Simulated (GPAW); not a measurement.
## Cost against accuracy in the optics of ZnS (Wurtzite-2H)

Aim: to see which settings the spectrum of ZnS (Wurtzite-2H) depends on, and what each costs. The cell comes from an older database entry, whose edges can differ from later determinations, mostly by under a per cent.

Main program and level: GPAW 26.7.0; DFT, PBE, plane-wave PAW (GPAW data sets), scalar-relativistic, RPA, optical limit.

The database entry behind the starting cell differs from later determinations by our own check (about 0.4 % short), so it need not match the best structure at ambient conditions.

## 1. Starting point

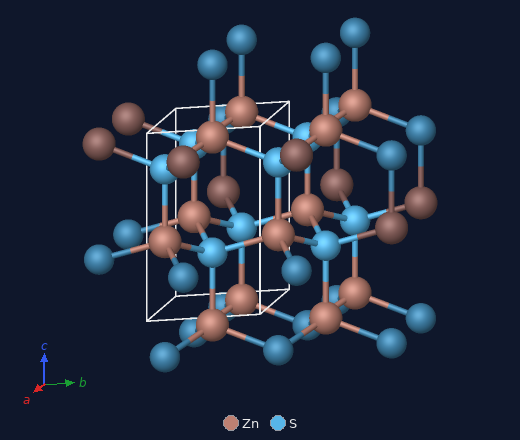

The starting structure, seen slightly off an axis (zinc pink, sulfur blue). 2×2×1 cells are drawn. Some periodic images of atoms are drawn too.

Structure file:

```cif
data_structure
_symmetry_space_group_name_H-M 'P 1'
_symmetry_Int_Tables_number 1
_cell_length_a 3.8110
_cell_length_b 3.8110
_cell_length_c 6.2340
_cell_angle_alpha 90.000
_cell_angle_beta 90.000
_cell_angle_gamma 120.000
_cell_volume 78.41
loop_
_atom_site_label
_atom_site_type_symbol
_atom_site_fract_x
_atom_site_fract_y
_atom_site_fract_z
_atom_site_occupancy
Zn1 Zn 0.66667 0.33333 0.50000 1
Zn2 Zn 0.33333 0.66667 0.00000 1
S3 S 0.66667 0.33333 0.88500 1
S4 S 0.33333 0.66667 0.38500 1
```

## 2. Spectrum

With the density converged, the vertical transitions are summed over the zone.

Contents of df.py:

```python
from gpaw.response.df import DielectricFunction

df = DielectricFunction('full.gpw', frequencies={'type': 'nonlinear', 'domega0': 0.03, 'omega2': 8},
                        ecut=50,
                        eta=0.15,
                        nbands=55,
                        eshift=0.4,
                        txt='df.txt')
for direction in ['x', 'z']:
    df.get_dielectric_function(xc='RPA', direction=direction, filename=f'df_{direction}.csv')
```

Launch:

```
OMP_NUM_THREADS=1 python df.py
```

Numbers of over 12 decimals in the logs are rounded to 6 here.

Log:

```text
Using integrator: PointIntegrator
NonLinearFrequencyDescriptor(from 0.000 to 44.193 eV, 449 points)
Nonperiodic BCs:  [False False False]
Using integrator: PointIntegrator
NonLinearFrequencyDescriptor(from 0.000 to 44.193 eV, 449 points)
Nonperiodic BCs:  [False False False]

Calculating chi0 body with:
    Ground state adapter containing:
    Number of spins: 1
    Number of kpoints: 405
    Number of irreducible kpoints: 50
    Number of completely occupied states: 18
    Number of partially occupied states: 18

    Linear response parametrization:
    q_c: [0.0, 0.0, 0.0]
[...]
Calculating chi0 optical extensions with:
    Ground state adapter containing:
    Number of spins: 1
    Number of kpoints: 405
    Number of irreducible kpoints: 50
    Number of completely occupied states: 18
    Number of partially occupied states: 18

    Linear response parametrization:
    Number of frequency points: 449
    Planewave cutoff: 50.0
    Number of bands: 55
    Number of planewaves: 67
    Broadening (eta): 0.15
Integrating chi0 head and wings.

Symmetries of q_c:
    Direct symmetries (Uq -> q): 6
    Indirect symmetries (TUq -> q): 6
In total 12 allowed symmetries.

50 groups of equivalent kpoints. 87.654321% reduction.

Integral kind: spectral function wings
```

Run time: 15 s. Hardware: 1 thread of Arm Neoverse V2, shared host; peak memory 0.34 GiB.

This step gave:

* electronic dielectric constant ε∞, mean over x, y and z (by symmetry where fewer were run): 5.284
* main peak of Im epsilon, first axis: 6.107 eV

The Im ε has structure finer than the step of the table below, so its rows give means over 1 eV, whole bins alone (the curve runs from 0 to 14.0 eV). Peaks (eV: height): E ∥ x 6.1: 9.69, 7.2: 8.14; E ∥ z 3.4: 2.36, 5.5: 10.8, 5.9: 10.6, 7.1: 7.55.

Values under the direct gap are tails of Lorentzian lines. Table of Im ε by photon energy; means over each step:

```csv
photon energy (eV),E ∥ x,E ∥ z
1,0.0406,0.0427
2,0.158,0.176
3,0.845,1.05
4,2.12,1.73
5,5.17,6.23
6,8.21,8.10
7,6.95,6.63
8,5.75,5.35
9,4.12,4.11
10,3.24,3.05
11,2.76,2.52
12,1.80,1.92
13,1.39,1.18
```

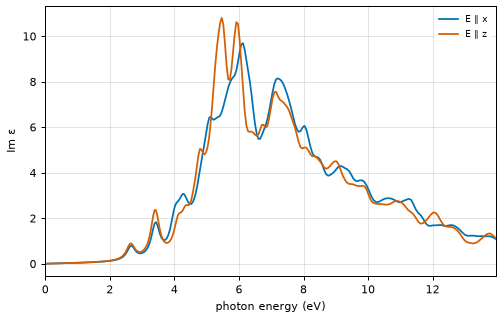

Im ε, plotted against photon energy.

## 3. Scissors of 0.8 eV

The gap is opened by hand; the transitions move up and the static response falls.

Changes to df.py since step 2:

```diff
@@ -6,3 +6,3 @@
                         nbands=55,
-                        eshift=0.4,
+                        eshift=0.8,
                         txt='df.txt')
```

Launch:

```
OMP_NUM_THREADS=1 python df.py
```

Log:

```text
Using integrator: PointIntegrator
NonLinearFrequencyDescriptor(from 0.000 to 44.193 eV, 449 points)
Nonperiodic BCs:  [False False False]
Using integrator: PointIntegrator
NonLinearFrequencyDescriptor(from 0.000 to 44.193 eV, 449 points)
Nonperiodic BCs:  [False False False]

Calculating chi0 body with:
    Ground state adapter containing:
    Number of spins: 1
    Number of kpoints: 405
    Number of irreducible kpoints: 50
    Number of completely occupied states: 18
    Number of partially occupied states: 18

    Linear response parametrization:
    q_c: [0.0, 0.0, 0.0]
[...]
Calculating chi0 optical extensions with:
    Ground state adapter containing:
    Number of spins: 1
    Number of kpoints: 405
    Number of irreducible kpoints: 50
    Number of completely occupied states: 18
    Number of partially occupied states: 18

    Linear response parametrization:
    Number of frequency points: 449
    Planewave cutoff: 50.0
    Number of bands: 55
    Number of planewaves: 67
    Broadening (eta): 0.15
Integrating chi0 head and wings.

Symmetries of q_c:
    Direct symmetries (Uq -> q): 6
    Indirect symmetries (TUq -> q): 6
In total 12 allowed symmetries.

50 groups of equivalent kpoints. 87.654321% reduction.

Integral kind: spectral function wings
```

Wall time 16 s (1 thread); peak memory 0.34 GiB.

This step gave:

* electronic dielectric constant ε∞, mean over x, y and z (by symmetry where fewer were run): 5.041
* main peak of Im epsilon, first axis: 6.504 eV

The Im ε, E ∥ x has structure finer than the step of the table below, so its rows give means over 0.5 eV, whole bins alone (the curve runs from 0 to 14.0 eV). Peaks (eV: height): base run 6.12: 9.69, 7.21: 8.14; scissors of 0.8 eV 6.49: 9.68, 7.61: 8.15.

The runs together, line E ∥ x. The Im ε, E ∥ x by photon energy; means over each step:

```csv
photon energy (eV),base run,scissors of 0.8 eV
0.5,0.0183,0.0145
1.0,0.0396,0.0307
1.5,0.0693,0.0514
2.0,0.130,0.0830
2.5,0.487,0.159
3.0,0.579,0.561
3.5,1.36,0.727
4.0,2.22,1.36
4.5,2.93,2.58
5.0,5.57,3.17
5.5,7.00,6.02
6.0,8.90,7.36
6.5,6.60,8.94
7.0,7.14,6.15
7.5,7.30,7.56
8.0,5.76,6.88
8.5,4.47,5.56
9.0,4.10,4.29
9.5,3.89,4.18
10.0,3.25,3.79
10.5,2.81,3.08
11.0,2.77,2.85
11.5,2.38,2.78
12.0,1.70,2.19
12.5,1.67,1.70
13.0,1.34,1.65
13.5,1.21,1.28
```

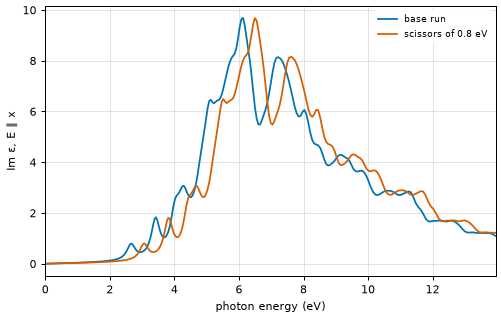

Im ε, E ∥ x, plotted against photon energy.

ε∞ goes from 5.28 to 5.04 and the main peak goes from 6.11 to 6.50 eV, at about the same cost.

## 4. Scissors of 1.2 eV

A scissors shift moves all empty bands up rigidly, as a cheap stand-in for the quasiparticle correction.

Changes to df.py since step 3:

```diff
@@ -6,3 +6,3 @@
                         nbands=55,
-                        eshift=0.8,
+                        eshift=1.2,
                         txt='df.txt')
```

Launch:

```
OMP_NUM_THREADS=1 python df.py
```

Log:

```text
Using integrator: PointIntegrator
NonLinearFrequencyDescriptor(from 0.000 to 44.193 eV, 449 points)
Nonperiodic BCs:  [False False False]
Using integrator: PointIntegrator
NonLinearFrequencyDescriptor(from 0.000 to 44.193 eV, 449 points)
Nonperiodic BCs:  [False False False]

Calculating chi0 body with:
    Ground state adapter containing:
    Number of spins: 1
    Number of kpoints: 405
    Number of irreducible kpoints: 50
    Number of completely occupied states: 18
    Number of partially occupied states: 18

    Linear response parametrization:
    q_c: [0.0, 0.0, 0.0]
[...]
Calculating chi0 optical extensions with:
    Ground state adapter containing:
    Number of spins: 1
    Number of kpoints: 405
    Number of irreducible kpoints: 50
    Number of completely occupied states: 18
    Number of partially occupied states: 18

    Linear response parametrization:
    Number of frequency points: 449
    Planewave cutoff: 50.0
    Number of bands: 55
    Number of planewaves: 67
    Broadening (eta): 0.15
Integrating chi0 head and wings.

Symmetries of q_c:
    Direct symmetries (Uq -> q): 6
    Indirect symmetries (TUq -> q): 6
In total 12 allowed symmetries.

50 groups of equivalent kpoints. 87.654321% reduction.

Integral kind: spectral function wings
```

It took 16 s on 1 thread; peak memory 0.34 GiB.

This step gave:

| Property | Result |
| --- | --- |
| electronic dielectric constant ε∞, mean over x, y and z (by symmetry where fewer were run) | 4.828 |
| main peak of Im epsilon, first axis | 6.906 eV |

The Im ε, E ∥ x has structure finer than the step of the table below, so its rows give means over 1 eV, whole bins alone (the curve runs from 0 to 14.0 eV). Peaks (eV: height): base run 6.1: 9.69, 7.2: 8.14; scissors of 1.2 eV 6.9: 9.68, 8.0: 8.16.

The runs together, line E ∥ x. The Im ε, E ∥ x by photon energy; means over each step:

```csv
photon energy (eV),base run,scissors of 1.2 eV
1,0.0406,0.0250
2,0.158,0.0628
3,0.845,0.285
4,2.12,0.959
5,5.17,2.46
6,8.21,6.08
7,6.95,7.88
8,5.75,7.21
9,4.12,5.25
10,3.24,4.03
11,2.76,3.09
12,1.80,2.65
13,1.39,1.72
```

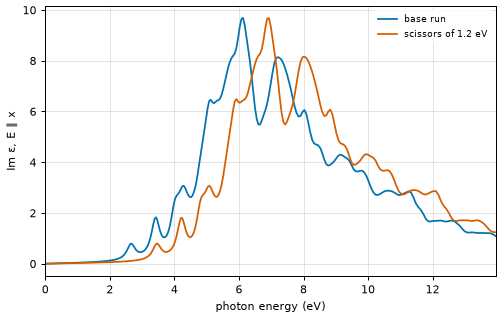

Im ε, E ∥ x against photon energy.

ε∞ goes from 5.28 to 4.83 and the main peak goes from 6.11 to 6.91 eV, at about the same cost.

## 5. Scissors of 1.6 eV

Changes to df.py since step 4:

```diff
@@ -6,3 +6,3 @@
                         nbands=55,
-                        eshift=1.2,
+                        eshift=1.6,
                         txt='df.txt')
```

Launch:

```
OMP_NUM_THREADS=1 python df.py
```

Log:

```text
Using integrator: PointIntegrator
NonLinearFrequencyDescriptor(from 0.000 to 44.193 eV, 449 points)
Nonperiodic BCs:  [False False False]
Using integrator: PointIntegrator
NonLinearFrequencyDescriptor(from 0.000 to 44.193 eV, 449 points)
Nonperiodic BCs:  [False False False]

Calculating chi0 body with:
    Ground state adapter containing:
    Number of spins: 1
    Number of kpoints: 405
    Number of irreducible kpoints: 50
    Number of completely occupied states: 18
    Number of partially occupied states: 18

    Linear response parametrization:
    q_c: [0.0, 0.0, 0.0]
[...]
Calculating chi0 optical extensions with:
    Ground state adapter containing:
    Number of spins: 1
    Number of kpoints: 405
    Number of irreducible kpoints: 50
    Number of completely occupied states: 18
    Number of partially occupied states: 18

    Linear response parametrization:
    Number of frequency points: 449
    Planewave cutoff: 50.0
    Number of bands: 55
    Number of planewaves: 67
    Broadening (eta): 0.15
Integrating chi0 head and wings.

Symmetries of q_c:
    Direct symmetries (Uq -> q): 6
    Indirect symmetries (TUq -> q): 6
In total 12 allowed symmetries.

50 groups of equivalent kpoints. 87.654321% reduction.

Integral kind: spectral function wings
```

Elapsed: 15 s, on 1 thread; peak memory 0.34 GiB.

Numbers from this step:

| Item | Value |
| --- | --- |
| electronic dielectric constant ε∞, mean over x, y and z (by symmetry where fewer were run) | 4.638 |
| main peak of Im epsilon, first axis | 7.306 eV |

The Im ε, E ∥ x has structure finer than the step of the table below, so its rows give means over 0.5 eV, whole bins alone (the curve runs from 0 to 14.0 eV). Peaks (eV: height): base run 6.12: 9.69, 7.21: 8.14; scissors of 1.6 eV 7.32: 9.70, 8.39: 8.14.

The runs together, line E ∥ x. The Im ε, E ∥ x by photon energy; means over each step:

```csv
photon energy (eV),base run,scissors of 1.6 eV
0.5,0.0183,0.00971
1.0,0.0396,0.0202
1.5,0.0693,0.0324
2.0,0.130,0.0479
2.5,0.487,0.0701
3.0,0.579,0.110
3.5,1.36,0.273
4.0,2.22,0.599
4.5,2.93,1.20
5.0,5.57,1.54
5.5,7.00,2.83
6.0,8.90,4.28
6.5,6.60,6.52
7.0,7.14,8.22
7.5,7.30,8.13
8.0,5.76,6.21
8.5,4.47,7.86
9.0,4.10,6.23
9.5,3.89,5.07
10.0,3.25,4.08
10.5,2.81,4.17
11.0,2.77,3.60
11.5,2.38,2.85
12.0,1.70,2.83
12.5,1.67,2.71
13.0,1.34,1.88
13.5,1.21,1.71
```

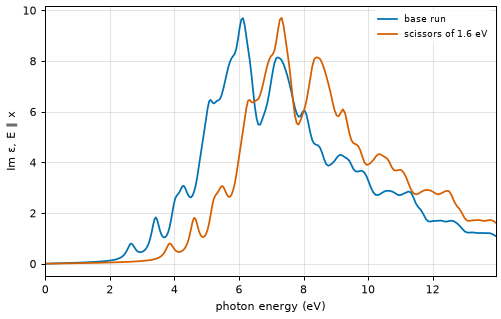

Im ε, E ∥ x against photon energy.

ε∞ goes from 5.28 to 4.64 and the main peak goes from 6.11 to 7.31 eV, at about the same cost.

## 6. Scissors of 2 eV

Changes to df.py since step 5:

```diff
@@ -6,3 +6,3 @@
                         nbands=55,
-                        eshift=1.6,
+                        eshift=2.0,
                         txt='df.txt')
```

Launch:

```
OMP_NUM_THREADS=1 python df.py
```

Log:

```text
Using integrator: PointIntegrator
NonLinearFrequencyDescriptor(from 0.000 to 44.193 eV, 449 points)
Nonperiodic BCs:  [False False False]
Using integrator: PointIntegrator
NonLinearFrequencyDescriptor(from 0.000 to 44.193 eV, 449 points)
Nonperiodic BCs:  [False False False]

Calculating chi0 body with:
    Ground state adapter containing:
    Number of spins: 1
    Number of kpoints: 405
    Number of irreducible kpoints: 50
    Number of completely occupied states: 18
    Number of partially occupied states: 18

    Linear response parametrization:
    q_c: [0.0, 0.0, 0.0]
[...]
Calculating chi0 optical extensions with:
    Ground state adapter containing:
    Number of spins: 1
    Number of kpoints: 405
    Number of irreducible kpoints: 50
    Number of completely occupied states: 18
    Number of partially occupied states: 18

    Linear response parametrization:
    Number of frequency points: 449
    Planewave cutoff: 50.0
    Number of bands: 55
    Number of planewaves: 67
    Broadening (eta): 0.15
Integrating chi0 head and wings.

Symmetries of q_c:
    Direct symmetries (Uq -> q): 6
    Indirect symmetries (TUq -> q): 6
In total 12 allowed symmetries.

50 groups of equivalent kpoints. 87.654321% reduction.

Integral kind: spectral function wings
```

It took 15 s on 1 thread; peak memory 0.34 GiB.

Numbers from this step:

```
electronic dielectric constant ε∞, mean over x, y and z (by symmetry where fewer were run) : 4.469
main peak of Im epsilon, first axis                                                        : 7.706 eV
```

The Im ε, E ∥ x has structure finer than the step of the table below, so its rows give means over 0.5 eV, whole bins alone (the curve runs from 0 to 14.0 eV). Peaks (eV: height): base run 6.12: 9.69, 7.21: 8.14; scissors of 2 eV 7.73: 9.69, 8.83: 8.18.

The runs together, line E ∥ x. Im ε, E ∥ x against photon energy; means over each step:

```csv
photon energy (eV),base run,scissors of 2 eV
0.5,0.0183,0.00815
1.0,0.0396,0.0168
1.5,0.0693,0.0267
2.0,0.130,0.0388
2.5,0.487,0.0547
3.0,0.579,0.0787
3.5,1.36,0.126
4.0,2.22,0.384
4.5,2.93,0.576
5.0,5.57,1.32
5.5,7.00,1.86
6.0,8.90,2.86
6.5,6.60,4.99
7.0,7.14,6.72
7.5,7.30,8.66
8.0,5.76,7.34
8.5,4.47,6.67
9.0,4.10,7.68
9.5,3.89,6.03
10.0,3.25,4.76
10.5,2.81,4.09
11.0,2.77,4.06
11.5,2.38,3.47
12.0,1.70,2.84
12.5,1.67,2.82
13.0,1.34,2.60
13.5,1.21,1.79
```

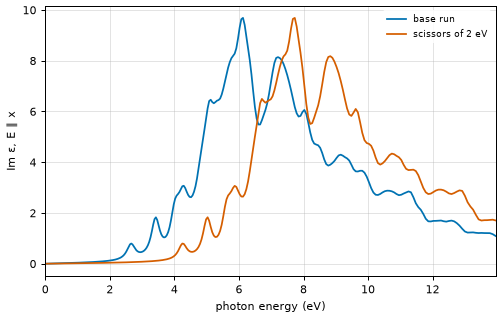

Im ε, E ∥ x against photon energy.

ε∞ goes from 5.28 to 4.47 and the main peak goes from 6.11 to 7.71 eV, at about the same cost.

## 7. The ladder

Times are for 1 thread of Arm Neoverse V2, shared host. Results by setting:

```csv
no.,run,"electronic dielectric constant ε∞, mean over x, y and z (by symmetry where fewer were run)","main peak of Im epsilon, first axis (eV)",time,memory (GiB)
1,scissors,5.284,6.107,15 s,0.34
2,scissors of 0.8 eV,5.041,6.504,16 s,0.34
3,scissors of 1.2 eV,4.828,6.906,16 s,0.34
4,scissors of 1.6 eV,4.638,7.306,15 s,0.34
5,scissors of 2 eV,4.469,7.706,15 s,0.34
```

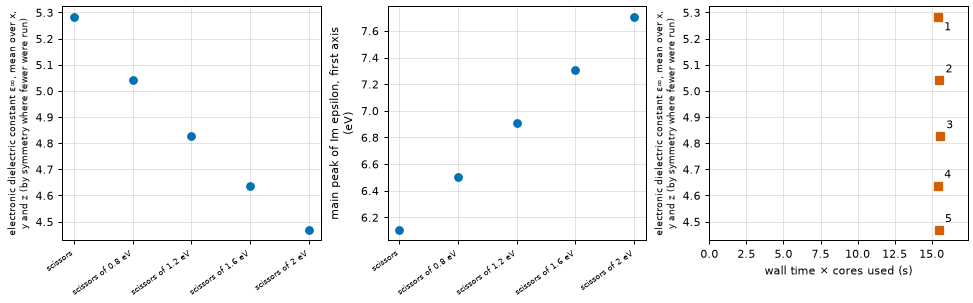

The series as plots; the last panel sets the first result against cost, with the runs numbered as in the table.

## 8. What came out

- electronic dielectric constant ε∞, mean over x, y and z (by symmetry where fewer were run) (RPA): 5.28
- main peak of Im epsilon, first axis: 6.11 eV

**Reading.** ε∞ moves most in “scissors of 2 eV” (-15 %), “scissors of 1.6 eV” (-12 %) and “scissors of 1.2 eV” (-9 %). Local fields change the static value along x from 5.88 to 5.27 (-10 %). Across the runs of step 7 the electronic dielectric constant ε∞, mean over x, y and z (by symmetry where fewer were run) runs from 4.47 (scissors of 2 eV) to 5.28 (scissors). Excitons and phonon-assisted transitions are missing. The sum runs over mesh points, so small or evenly spaced maxima can still be ripples of the mesh. In this version of GPAW the matrix elements of the optical limit are incomplete, which can lower ε − 1 by up to a tenth where first-row anions or d states rule, and shift it by more in d metals.

[Machine, clock and banner lines and Python warnings are left out of the logs.]

[Logs are printed without paths, hosts, clocks, repeated set-up lines and the standing remarks that a program may print on its own settings, such as how far it seeks lower states.]

[Hosts, paths, dates, database ids (printed as entryN), source tags and the programs' standing remarks are cut or masked in the printed files.]
